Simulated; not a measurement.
## Run report: HgPt, single-point calculation

HgPt (P4/mmm, 2 atoms in the cell), computed with DFT PBE, scalar-relativistic, plane waves, PAW, no spin polarisation.

The structure derives from an entry of the Crystallography Open Database. Figures and captions count atoms from 1; the log counts them from 0 in places.

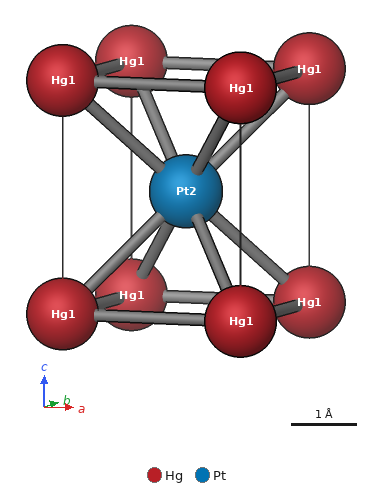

Figure 1. The structure (ball-and-stick view of the cell of the calculation, seen slightly off an axis; atoms are numbered from 1 in the order of the input).

## Input file
```yaml
crystal:
  lattice:
    - [2.9395, 0.0, 0.0]
    - [0.0, 2.9395, 0.0]
    - [0.0, 0.0, 3.6187]
  atoms:
    - { symbol: Hg, position: [0.0, 0.0, 0.0] }
    - { symbol: Pt, position: [0.5, 0.5, 0.5] }
basis:
  ecutwfc: 420
kpoints:
  mp_grid: { grid: [14, 14, 12] }
hamiltonian:
  xc: pbe
  pseudopotentials: { kind: paw }
scf:
  occupations: { method: gaussian, width: 0.15 }
output:
  forces: true
  stress: true
  eigenvalues: true
  write_density: true
  write_potential: true
  elf: true
  volumetric_format: npy
```

Run on 1 thread of Arm Neoverse N1, 98 GiB of memory available, shared host.

Command:
```bash
dft run input.yaml --threads 1 --pin off --max-ram 2048MiB --backend cpu --events-out ev --progress --plain --runs-dir out
```

## Log
```
Engine: dft, aarch64-unknown-linux-gnu
Pseudopotentials: kind: paw
Pseudopotential: Hg, paw, valence charge 20, recommended cutoff 420 eV (normal), Hg.paw
Pseudopotential: Pt, paw, valence charge 18, recommended cutoff 420 eV (normal), Pt.paw
Functional definition: PBE
  parameter kappa = 0.804
  parameter beta = 0.06672455060314922
  exchange = pbe_x(kappa = kappa, mu = beta*pi^2/3)
  correlation = pbe_c(beta = beta)
Crystal: 2 atoms, lattice volume = 31.268 Å³
Basis set: ecut = 420 eV, 601 PW (Γ), exchange–correlation on 40×40×50 points (8 copies of the dense FFT grid, shifted against one another)
Bands: 23, of which v1, the nominal top of the filled ones, is band 19 counted from 1 (18 counted from 0)
Symmetry: 16 space group operations
Space group: P4/mmm (ITA 123), of the structure as read, at distance tolerance 3.2e-5 Å
k-points: 252 of 2352
Non-local potential: Hg, projectors of the file, l = 0: 3, l = 1: 2, l = 2: 2, l = 3: 1
Non-local potential: Pt, projectors of the file, l = 0: 3, l = 1: 2, l = 2: 2, l = 3: 1
PAW form: soft (Blöchl's): semilocal exchange-correlation on the pseudo side does not see the compensation charge
PAW one-centre angular grid: Hg, 590 points (default); XC on 64 Gauss nodes
PAW one-centre angular grid: Pt, 590 points (default); XC on 64 Gauss nodes
Initial density: superposition of atomic densities (neutral atoms: chi_scale 0, normalization atom), corrected by the library's trained network
Initial wavefunctions: pseudopotential atomic-orbital guess
Functional: x = pbe(κ = 0.804, μ = 0.2195149727645171), c = pbe(β = 0.06672455060314922)
SCF iter   1: F=—  HF=-26335.966864 eV  |F-HF|=—  |Δ(HF+E_count)|=         —  Δρ=6.81e-3  dr2=1.29e-2  ethr=1.77e-3  ⟨swp⟩=4.9  Hψ=21479  notcnv=0
preconditioner: auto → Kerker (q_TF=auto, 2.818 Å⁻¹)  [metal: Δε(μ)=0.045 eV  Ē_g=12.191 eV  σ=0.150 eV  W_gap=0.17  n_scr=14 (ndim 8)  ℏωp=31.1 eV  f_vac=0.000  D(μ)=0.37/eV (n_scr^D=0)]
SCF iter   2: F=—  HF=-26335.965865 eV  |F-HF|=—  |Δ(HF+E_count)|=   9.99e-4  Δρ=3.26e-3  dr2=2.85e-3  ethr=3.40e-5  ⟨swp⟩=1.8  Hψ=8777  notcnv=0
SCF iter   3: F=—  HF=-26335.965204 eV  |F-HF|=—  |Δ(HF+E_count)|=   6.62e-4  Δρ=7.99e-4  dr2=2.64e-4  ethr=7.49e-6  ⟨swp⟩=2.4  Hψ=7838  notcnv=0
SCF iter   4: F=—  HF=-26335.965123 eV  |F-HF|=—  |Δ(HF+E_count)|=   8.04e-5  Δρ=1.98e-4  dr2=2.14e-5  ethr=6.94e-7  ⟨swp⟩=2.6  Hψ=8861  notcnv=0
SCF iter   5: F=—  HF=-26335.965088 eV  |F-HF|=—  |Δ(HF+E_count)|=   3.52e-5  Δρ=4.40e-5  dr2=6.35e-7  ethr=5.64e-8  ⟨swp⟩=2.3  Hψ=8103  notcnv=0
SCF iter   6: F=-26335.965088 eV  HF=-26335.965088 eV  |F-HF|=8.01e-9  |Δ(HF+E_count)|=   7.50e-8  Δρ=1.02e-5  dr2=3.68e-8  ethr=2.63e-10  ⟨swp⟩=8.7  Hψ=36435  notcnv=0
SCF 1 converged in 6 iterations: F = -26335.965088 eV  dr2 = 3.68e-8
  greatest PAW one-centre occupation: 1.000 electrons in one spin orbital (limit 2), on the Hg atom at site 0 (counted from 0), in its partial waves of l = 0
SCF converged after 6 iterations
Free energy (F): -26335.965088 eV
Harris-Foulkes:  -26335.965088 eV  (|F-HF|=8.01e-9)
Internal energy: -26335.960993 eV  (E = F + TS)
E sigma→0 (E₀):  -26335.963040 eV
Entropy (-TS):   -0.004095 eV (-2.048 meV/atom)
Fermi energy:    23.738238 eV
--- Per-component energies (eV) ---
  E_band       = -349.643951
  E_kinetic    = 1250.035772
  E_local      = -3350.001996  (includes V_loc(G=0)·N_el)
  E_nonlocal   = 272.765099
  E_hartree    = 1387.960928
  E_xc         = -485.760097
  E_vxc        = -570.103517  (∫ρ·V_xc dr)
  E_paw        = -19398.141575  (= ΣΔE_a)
  E_vpaw       = -728.263589  (= ΣTr[D̂ρ^β])
  E_aug_tail   = 0.001090  (compensation charges beyond the density's cutoff)
  E_ewald      = -6012.820214
  E_smearing   = -0.004095  (= −TS)
  E_closure    = -0.000000  (closes the sum)
  Σ components = -26335.965088   (vs F -26335.965088, Δ=0.00e0)
--- Forces (eV/Å), atoms counted from 1 ---
  atom   1  Hg    -0.00000000     0.00000000     0.00000000
  atom   2  Pt     0.00000000     0.00000000     0.00000000
  max |Σ_I F_I| component: 5.54e-29 eV/Å
--- Stress (GPa, compression-positive) ---
       30.591607       0.000000       0.000000
        0.000000      30.591607       0.000000
        0.000000       0.000000      34.523899
  P = ⅓ Tr σ = 31.9024 GPa (319.024 kbar)
--- Band table (eV; the first three rows and the last of 252) ---
  k-point 0: bands = ["-91.8334", "-74.5239", "-40.2904", "-40.2850", "-40.2850", "-28.8223", "-28.7529", "-28.7529", "12.1698", "14.2502", "14.3710", "16.1193", "16.1193", "16.8308", "19.4414", "20.4873", "22.3589", "22.3589", "22.5101", "25.7388", "31.6361", "31.6361", "31.9436"]
  k-point 1: bands = ["-91.8334", "-74.5239", "-40.2906", "-40.2850", "-40.2850", "-28.8233", "-28.7529", "-28.7529", "12.2721", "14.2735", "14.4195", "16.1351", "16.1351", "16.8402", "19.3918", "20.4301", "22.2473", "22.2473", "22.4900", "25.1141", "31.8911", "31.8911", "32.7397"]
  k-point 2: bands = ["-91.8334", "-74.5239", "-40.2910", "-40.2849", "-40.2849", "-28.8260", "-28.7530", "-28.7530", "12.5711", "14.3392", "14.5612", "16.1797", "16.1797", "16.8662", "19.2552", "20.2312", "21.9576", "21.9576", "22.4349", "23.8303", "32.6108", "32.6108", "34.5673"]
  k-point 251: bands = ["-91.8296", "-74.5143", "-40.3432", "-40.3432", "-40.2824", "-28.8762", "-28.8762", "-28.8113", "14.7177", "15.2505", "15.2505", "16.9578", "17.7824", "18.0383", "18.5279", "18.5279", "21.8745", "23.4071", "25.3991", "28.7174", "29.9331", "29.9331", "30.2639"]
```

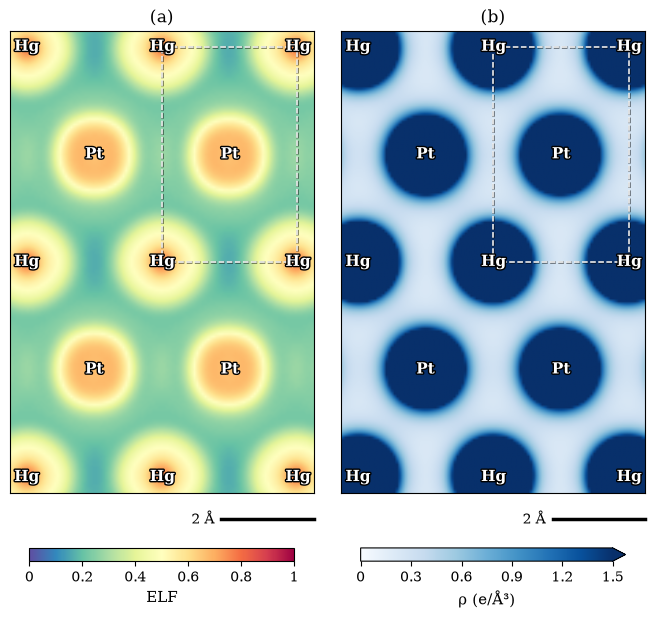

Figure 2. (a) ELF; (b) valence charge density (pseudo) on the (011̄) plane of the conventional cell. Atoms in the plane: Hg and Pt. Hg–Pt (2.76 Å): ρ at the midpoint is about 0.37 e/Å³; the ELF is about 0.25 at the midpoint (no localised pair between them). Hg–Hg (2.94 Å): ρ at the midpoint is about 0.24 e/Å³; the ELF is about 0.15 at the midpoint; no localised pair between them. Pt–Pt (2.94 Å): ρ is about 0.3 e/Å³ halfway; the ELF is about 0.30 at the midpoint (no shared electron pair). Away from the nuclei the density in this plane falls to 0.22 e/Å³ at its lowest. The strong features right at Hg and Pt lie inside the PAW spheres (semicore, d or f shells) and say nothing about bonding. In a PAW calculation such maps are meaningful between the atoms, not at the nuclei.

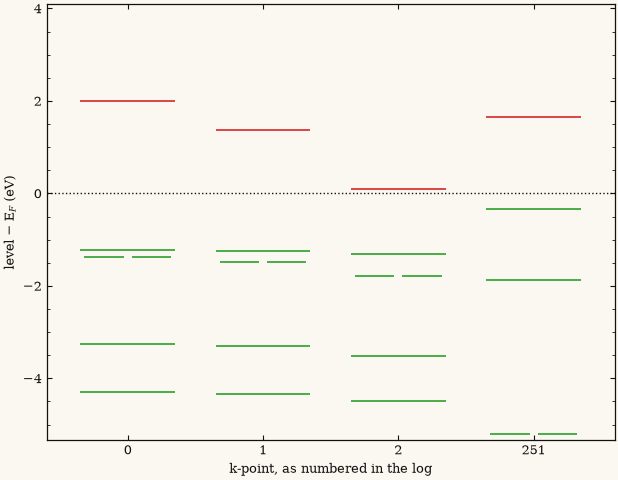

Figure 3. Kohn–Sham levels near the Fermi level (dotted) at the few k-points that the log prints; levels within 0.02 eV of each other stand side by side. The system is metallic on the full mesh.

## Key numbers

| quantity | value |
| --- | --- |
| outcome | converged |
| space group (tolerance 0.01 Å) | P4/mmm (123) |
| electrons treated | 38 |
| free energy | −26335.9651 eV |
| Fermi energy | 23.738 eV |
| gap on the k-point mesh | none (metallic) |
| pressure | 31.90 GPa |
| largest force (length of the vector) | under 0.001 eV/Å |
| wall time | 18 s |
| peak memory | 0.4 GiB |

## Notes

Spin–orbit coupling is left out, which matters for Hg and Pt. The cell is under a pressure of 32 GPa at this level, so it is not at its equilibrium volume.
